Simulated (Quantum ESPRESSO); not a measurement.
# Magnetic state of EuSi2 from several starts

Does EuSi2 prefer parallel or opposed moments, or none?

Program: Quantum ESPRESSO 7.5. Level of theory: PBE; plane waves with SSSP 1.3 efficiency PBE potentials, no spin-orbit coupling. Results are calculated unless marked as measured.

## (1) The starting structure

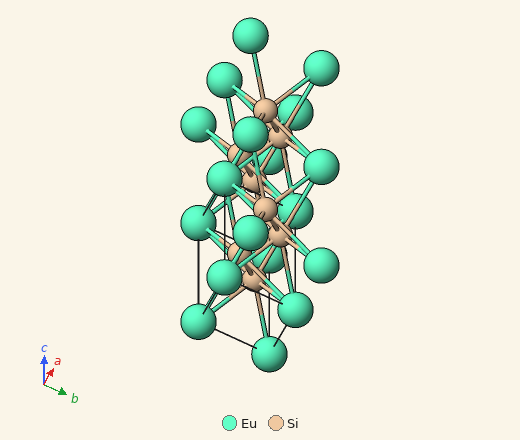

Start, viewed from a free direction; europium green, silicon light orange. 2×1×2 cells are drawn. Some periodic images of atoms are drawn too.

The cell comes from the Crystallography Open Database.

## (2) Run 1 (ferro +)

The signs are those of the starting moments on the seeded atoms, the atoms that are given a moment.

ASE passes magmoms on as starting_magnetization. pw.x reads values of 1 or more as Bohr magnetons; where all are smaller, it reads them as fractions of the valence charge.

Input file pw.py:

```python
from ase import Atoms
from ase.calculators.espresso import Espresso, EspressoProfile

atoms = Atoms(['Eu', 'Si', 'Si'],
    cell=[[4.052, 0.0, 0.0],
         [-2.026, 3.50913494, 0.0],
         [0.0, 0.0, 4.482]],
    scaled_positions=[[0.0, 0.0, 0.0],
         [0.33333333, 0.66666667, 0.5],
         [0.66666667, 0.33333333, 0.5]],
    pbc=True,
    magmoms=[7.0, 0.0, 0.0])
input_data = {
    'control': {'calculation': 'scf', 'prefix': 'pwscf', 'outdir': './tmp', 'disk_io': 'nowf'},
    'system': {'ecutwfc': 50.0, 'ecutrho': 400.0, 'nbnd': 23, 'occupations': 'smearing', 'smearing': 'fd', 'degauss': 0.00367493, 'nspin': 2},
    'electrons': {'conv_thr': 6e-09, 'electron_maxstep': 150, 'mixing_beta': 0.3},
}
atoms.calc = Espresso(
    profile=EspressoProfile(command='mpirun -n 4 pw.x -nk 4', pseudo_dir='pseudo'),
    pseudopotentials={'Eu': 'Eu.paw.z_17.atompaw.wentzcovitch.v1.2.upf', 'Si': 'Si.pbe-n-rrkjus_psl.1.0.0.UPF'},
    input_data=input_data,
    kpts=(8, 8, 8),
    koffset=(0, 0, 0))
atoms.get_potential_energy()
energy = atoms.calc.results['free_energy']
print(f'free energy: {energy:.6f} eV')
print('site moments (muB):', atoms.get_magnetic_moments().round(3))
```

Command:

```bash
OMP_NUM_THREADS=1 python3 pw.py > pw.log
```

Output:

```text
free energy: -9054.485588 eV
site moments (muB): [ 6.645 -0.017 -0.017]

--- espresso.pwo ---
Program PWSCF v.7.5 starts

Warning: card &CELL ignored
Warning: card &FCP ignored
Warning: card &RISM ignored

     file Eu.paw.z_17.atompaw.wentzcovitch.v1.2.upf: wavefunction(s)  6S 0P 5D 0D 4F 0F renormalized
     Message from routine setup:
     using ibrav=0 with symmetry is DISCOURAGED, use correct ibrav instead

     K-points division:     npool     =       4
     Subspace diagonalization in iterative solution of the eigenvalue problem:

     G-vector sticks info
     --------------------
     sticks:   dense  smooth     PW     G-vecs:    dense   smooth      PW
     Sum        1627     805    241                58079    20583    3309

     Using Slab Decomposition

     bravais-lattice index     =            0
     lattice parameter (alat)  =       7.6572  a.u.
     unit-cell volume          =     430.0688 (a.u.)^3
     number of atoms/cell      =            3
     number of atomic types    =            2
     number of electrons       =        25.00
     number of Kohn-Sham states=           23
     kinetic-energy cutoff     =      50.0000  Ry
     charge density cutoff     =     400.0000  Ry
     scf convergence threshold =      6.0E-09
     mixing beta               =       0.3000
     number of iterations used =            8  plain     mixing
     Exchange-correlation= PBE
                           (   1   4   3   4   0   0   0)

     celldm(1)=   7.657170  celldm(2)=   0.000000  celldm(3)=   0.000000
     celldm(4)=   0.000000  celldm(5)=   0.000000  celldm(6)=   0.000000

     crystal axes: (cart. coord. in units of alat)
               a(1) = (   1.000000   0.000000   0.000000 )
               a(2) = (  -0.500000   0.866025   0.000000 )
               a(3) = (   0.000000   0.000000   1.106120 )

     reciprocal axes: (cart. coord. in units 2 pi/alat)
               b(1) = (  1.000000  0.577350 -0.000000 )
               b(2) = (  0.000000  1.154701  0.000000 )
               b(3) = (  0.000000 -0.000000  0.904061 )

     PseudoPot. # 1 for Eu read from file:
     Eu.paw.z_17.atompaw.wentzcovitch.v1.2.upf
     Pseudo is Projector augmented-wave + core cor, Zval = 17.0
     Generated using ATOMPAW code
     Shape of augmentation charge: BESSEL
     Using radial grid of 1109 points,  8 beta functions with:
                l(1) =   0
                l(2) =   0
                l(3) =   1
                l(4) =   1
                l(5) =   2
                l(6) =   2
                l(7) =   3
                l(8) =   3
     Q(r) pseudized with 0 coefficients

     PseudoPot. # 2 for Si read from file:
     Si.pbe-n-rrkjus_psl.1.0.0.UPF
     Pseudo is Ultrasoft + core correction, Zval =  4.0
     Generated using "atomic" code by A. Dal Corso  v.5.1
     Using radial grid of 1141 points,  6 beta functions with:
                l(1) =   0
                l(2) =   0
                l(3) =   1
                l(4) =   1
                l(5) =   2
                l(6) =   2
     Q(r) pseudized with 0 coefficients

     atomic species   valence    mass     pseudopotential
     Eu               17.00   151.96400     Eu( 1.00)
     Si                4.00    28.08500     Si( 1.00)

     Starting magnetic structure
     atomic species   magnetization
     Eu              0.412
     Si              0.000

     24 Sym. Ops., with inversion, found

   Cartesian axes

     site n.     atom                  positions (alat units)
         1        Eu     tau(   1) = (   0.0000000   0.0000000   0.0000000  )
         2        Si     tau(   2) = (  -0.0000000   0.5773503   0.5530602  )
         3        Si     tau(   3) = (   0.5000000   0.2886751   0.5530602  )

     number of k points=    50  Fermi-Dirac smearing, width (Ry)=  0.0037
                       cart. coord. in units 2pi/alat
        k(    1) = (   0.0000000   0.0000000   0.0000000), wk =   0.0019531
        k(    2) = (   0.0000000   0.0000000   0.1130076), wk =   0.0039062
        k(    3) = (   0.0000000   0.0000000   0.2260152), wk =   0.0039062
        k(    4) = (   0.0000000   0.0000000   0.3390228), wk =   0.0039062
        k(    5) = (   0.0000000   0.0000000  -0.4520303), wk =   0.0019531
        [... 45 further k-points ...]

     Dense  grid:    58079 G-vectors     FFT dimensions: (  50,  50,  54)

     Smooth grid:    20583 G-vectors     FFT dimensions: (  36,  36,  40)

     Generating pointlists ...
     new r_m :   0.3298 (alat units)  2.5253 (a.u.) for type    1
     new r_m :   0.2382 (alat units)  1.8236 (a.u.) for type    2

     Initial potential from superposition of free atoms

     starting charge      24.9942, renormalised to      25.0000
     Starting wfcs are   40 randomized atomic wfcs
     Checking if some PAW data can be deallocated...

     Self-consistent Calculation

     iteration #  1     ecut=    50.00 Ry     beta= 0.30
     Davidson diagonalization with overlap
     ethr =  1.00E-02,  avg # of iterations =  4.0

     total energy              =    -664.99565933 Ry
     estimated scf accuracy    <       0.86424283 Ry

     total magnetization       =     6.93 Bohr mag/cell
     absolute magnetization    =     7.09 Bohr mag/cell

     iteration #  2     ecut=    50.00 Ry     beta= 0.30
     Davidson diagonalization with overlap
     ethr =  3.46E-03,  avg # of iterations =  3.0

     total energy              =    -664.20608092 Ry
     estimated scf accuracy    <      12.07110643 Ry

     total magnetization       =     3.04 Bohr mag/cell
     absolute magnetization    =     3.18 Bohr mag/cell

     iteration #  3     ecut=    50.00 Ry     beta= 0.30
     Davidson diagonalization with overlap
     ethr =  3.46E-03,  avg # of iterations =  2.0

     total energy              =    -665.47741598 Ry
     estimated scf accuracy    <       0.27357341 Ry

     total magnetization       =     7.22 Bohr mag/cell
     absolute magnetization    =     7.33 Bohr mag/cell

     [... further iterations left out ...]

     iteration # 11     ecut=    50.00 Ry     beta= 0.30
     Davidson diagonalization with overlap
     ethr =  1.18E-09,  avg # of iterations =  3.8

     total energy              =    -665.49247414 Ry
     estimated scf accuracy    <       0.00000055 Ry

     total magnetization       =     6.80 Bohr mag/cell
     absolute magnetization    =     6.89 Bohr mag/cell

     iteration # 12     ecut=    50.00 Ry     beta= 0.30
     Davidson diagonalization with overlap
     ethr =  1.18E-09,  avg # of iterations =  1.9

     total energy              =    -665.49247418 Ry
     estimated scf accuracy    <       0.00000010 Ry

     total magnetization       =     6.80 Bohr mag/cell
     absolute magnetization    =     6.89 Bohr mag/cell

     iteration # 13     ecut=    50.00 Ry     beta= 0.30
     Davidson diagonalization with overlap
     ethr =  4.14E-10,  avg # of iterations =  3.0

     total energy              =    -665.49247423 Ry
     estimated scf accuracy    <       0.00000004 Ry

     total magnetization       =     6.80 Bohr mag/cell
     absolute magnetization    =     6.89 Bohr mag/cell

     iteration # 14     ecut=    50.00 Ry     beta= 0.30
     Davidson diagonalization with overlap
     ethr =  1.46E-10,  avg # of iterations =  2.0

     Magnetic moment per site  (integrated on atomic sphere of radius R)
     atom   1 (R=0.330)  charge= 15.0653  magn=  6.6452
     atom   2 (R=0.238)  charge=  1.7740  magn= -0.0172
     atom   3 (R=0.238)  charge=  1.7740  magn= -0.0172

     End of self-consistent calculation

     Number of k-points >= 100: set verbosity='high' to print the bands.

     the Fermi energy is    10.8328 ev

!    total energy              =    -665.49247424 Ry
     estimated scf accuracy    <          2.2E-10 Ry
     smearing contrib. (-TS)   =      -0.00126420 Ry
     internal energy E=F+TS    =    -665.49121004 Ry

     The total energy is F=E-TS. E is the sum of the following terms:
     one-electron contribution =     -87.00520187 Ry
     hartree contribution      =      60.77583519 Ry
     xc contribution           =     -33.62878872 Ry
     ewald contribution        =    -148.67490830 Ry
     one-center paw contrib.   =    -456.95814634 Ry

     total magnetization       =     6.80 Bohr mag/cell
     absolute magnetization    =     6.89 Bohr mag/cell

     convergence has been achieved in  14 iterations

=------------------------------------------------------------------------------=
   JOB DONE.
=------------------------------------------------------------------------------=
```

Elapsed: 45 s, on 4 MPI ranks of Intel Xeon Platinum 8488C (Sapphire Rapids), shared host; peak memory 1 GiB; 2.9 min of CPU time.

Spin moment in the atom's sphere by atom:

```csv
atom,spin moment in the atom's sphere (μB)
Eu1,6.65
Si2,-0.02
Si3,-0.02
```

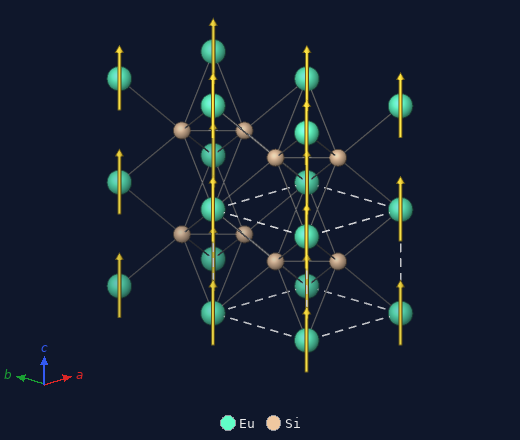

Spin moment in the atom's sphere as arrows, the longest 6.65 μB. Up and down stand for the sign. Arrows give size and sign along the axis of quantisation, drawn up and down the page. 1×2×2 cells are drawn. Some periodic images of atoms are drawn too.

Read from the output:

```yaml
smearing_term_ts: 0.01720 eV
magnetization: 6.798 μB
absolute_magnetization: 6.89 μB
final_state: ferromagnetic
```

[end of part 1 of 3]

[Logs and program files are shortened in this print: banners, set-up blocks, solver, clock and traceback lines can be left out without a mark of their own.]

[Logs are printed without paths, hosts, clocks, repeated set-up lines and the standing remarks that a program may print on its own settings, such as how far it seeks lower states.]

[Hosts, paths, dates, database ids (printed as entryN), source tags and the programs' standing remarks are cut or masked in the printed files.]

[Where a cell is said to come from a database of computed structures, the database is the Materials Project.]
